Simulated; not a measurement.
**Geometry relaxation, with input and output: HF**

The run: geometry relaxation of HF. Method and program: RKS PBE0-D4/def2-TZVP.

Figures and captions count atoms from 1; the log counts them from 0 in places.

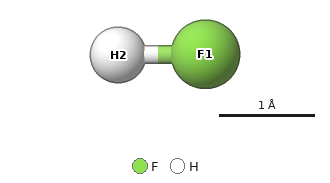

Fig. 1: The starting structure (ball-and-stick view, seen on its broad side; atoms are numbered from 1 in the order of the input). Bond lengths as drawn: F–H 0.92 Å.

Results in brief:

- outcome: converged
- total energy: −2731.8032 eV
- mean-field energy: −2731.8017 eV
- dispersion energy: −0.0015 eV
- SCF solution under orbital rotations: stable
- largest force (length of the vector) at the end: under 0.001 eV/Å
- dipole moment: 1.93 D
- hardware: 2 threads of Arm Neoverse V2, 23 GiB of memory available, shared host
- peak memory: 0.28 GiB

Input:
```yaml
crystal:
  periodic: [false, false, false]
  atoms:
    - {symbol: F, position_ang: [-0.372531, -0.372868, -1.124977]}
    - {symbol: H, position_ang: [-0.140700, 0.329673, -1.675827]}
basis:
  gaussian: {orbitals: def2-TZVP}
hamiltonian: {xc: pbe0, dispersion: d4}
relax: {f_tol: 0.005, max_steps: 200}
```

Launch command:
```bash
dft run in.yaml --threads 2 --pin off --events-out ev --progress --plain --max-ram 5222MiB
```

The program's output:
```
Functional definition: PBE0
  name "PBE0"
  cite "Adamo & Barone, J. Chem. Phys. 110, 6158 (1999) doi:10.1063/1.478522"
  cite "Perdew, Burke & Ernzerhof, Phys. Rev. Lett. 77, 3865 (1996) doi:10.1103/PhysRevLett.77.3865"
  parent pbe
  parameter a = 0.25
  parameter kappa = 0.804
  parameter beta = 0.06672455060314922
  exchange = (1 - a)*pbe_x(kappa = kappa, mu = beta*pi^2/3) + a*exact_x
  correlation = pbe_c(beta = beta)
200 factors; their error is unknown
mean field evaluation 1: about -2730.4222 eV, gradient 3.2e1 eV
mean field evaluation 2: about -2729.1609 eV, gradient 4.5e1 eV
mean field evaluation 4: about -2731.7888 eV, gradient 1.2e-1 eV
mean field evaluation 8: about -2731.8015 eV, gradient 1.2e-2 eV
mean field -2731.80153881 eV, -100.3918548697 hartree, gradient 6.9e-6 eV, S^2 0.000000; 0 other end points of the search recorded, 0 dependent functions left out
the calculation of the forces begins
reference -2731.80154728 eV, -100.3918551810 hartree; 5, 5 occupied and 32, 32 virtual orbitals, 200 factors
relax step   1: F+E_penalty+E_count = -2731.80305286 eV  Δ(F+E_penalty+E_count) = +0.000e0 eV  max|allowed force component| = 1.057e-1 eV/Å  Δτ_max = 0.0000 Å  (21 SCF iters, accepted)
these checks for a lower state are left out or cut short: starts, cluster_reference, orbital_swaps, neighbouring_geometries, increment
200 factors; their error is unknown
mean field evaluation 16: about -2731.7890 eV, gradient 6.1e-5 eV
mean field -2731.80169340 eV, -100.3918605507 hartree, gradient 2.5e-5 eV, S^2 0.000000; 0 other end points of the search recorded, 0 dependent functions left out
the calculation of the forces begins
reference -2731.80170184 eV, -100.3918608610 hartree; 5, 5 occupied and 32, 32 virtual orbitals, 200 factors
relax step   2: F+E_penalty+E_count = -2731.80320684 eV  Δ(F+E_penalty+E_count) = -1.540e-4 eV  max|allowed force component| = 2.124e-2 eV/Å  Δτ_max = 0.0009 Å  (25 SCF iters, accepted)
these checks for a lower state are left out or cut short: starts, cluster_reference, orbital_swaps, neighbouring_geometries, increment
200 factors; their error is unknown
mean field -2731.80169997 eV, -100.3918607921 hartree, gradient 2.5e-5 eV, S^2 0.000000; 0 other end points of the search recorded, 0 dependent functions left out
the calculation of the forces begins
reference -2731.80170841 eV, -100.3918611022 hartree; 5, 5 occupied and 32, 32 virtual orbitals, 200 factors
relax step   3: F+E_penalty+E_count = -2731.80321326 eV  Δ(F+E_penalty+E_count) = -6.418e-6 eV  max|allowed force component| = 1.262e-4 eV/Å  Δτ_max = 0.0002 Å  (25 SCF iters, accepted)
200 factors; their error is unknown
mean field evaluation 32: about -2731.7890 eV, gradient 2.0e-5 eV
```

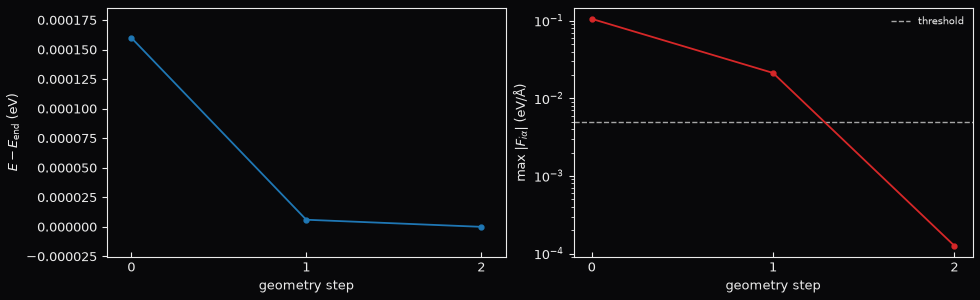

Fig. 2: Progress of the relaxation, step by step (the first geometry is step 0 here and step 1 in the log). The atoms keep their places after the best rigid fit (all moves are under 0.005 Å). After 2 geometry steps the energy has fallen by next to nothing (0.0 eV). The largest force component goes from 0.11 to 0.00013 eV/Å.

```
mean field -2731.80169997 eV, -100.3918607921 hartree, gradient 2.5e-5 eV, S^2 0.000000; 1 other end points of the search recorded, 0 dependent functions left out
the calculation of the forces begins
reference -2731.80170841 eV, -100.3918611022 hartree; 5, 5 occupied and 32, 32 virtual orbitals, 200 factors
Total energy: -2731.80322170 eV, -100.3919167147 hartree
Atom 0 at    -0.372241    -0.371989    -1.125666 Å, force    -0.000042    -0.000126     0.000099 eV/Å
Atom 1 at    -0.140990     0.328794    -1.675138 Å, force     0.000042     0.000126    -0.000099 eV/Å
Dipole moment:     0.100745     0.305299    -0.239379 e Å
```

Trajectory as extended XYZ (Å, eV, eV/Å), 3 frames, from step=1 to step=3:
```
2
Properties=species:S:1:pos:R:3:forces:R:3 step=1 energy=-2731.80305
F    -0.3725   -0.3729   -1.1250    0.0349   0.1057  -0.0829
H    -0.1407    0.3297   -1.6758   -0.0349  -0.1057   0.0829
2
Properties=species:S:1:pos:R:3:forces:R:3 step=2 energy=-2731.80321
F    -0.3723   -0.3722   -1.1255    0.0070   0.0212  -0.0167
H    -0.1409    0.3290   -1.6753   -0.0070  -0.0212   0.0167
2
Properties=species:S:1:pos:R:3:forces:R:3 step=3 energy=-2731.80321
F    -0.3722   -0.3720   -1.1257    0.0000  -0.0001   0.0001
H    -0.1410    0.3288   -1.6751    0.0000   0.0001  -0.0001
```

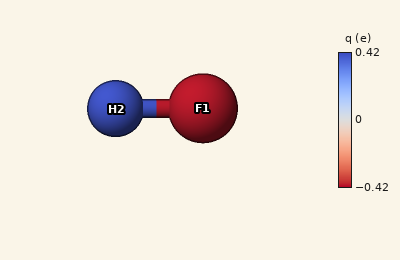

Fig. 3: Mulliken charges, as the colour of each atom (ball-and-stick view, seen on its broad side; atoms are numbered from 1 in the order of the input). By element: F −0.40 and H +0.40 e.

Cost: the PBE0-D4/def2-TZVP relaxation behind this (2 atoms in its input) took 0.45 s of wall time on 2 threads of Arm Neoverse V2. The machine was shared with other jobs. The program was a development build.
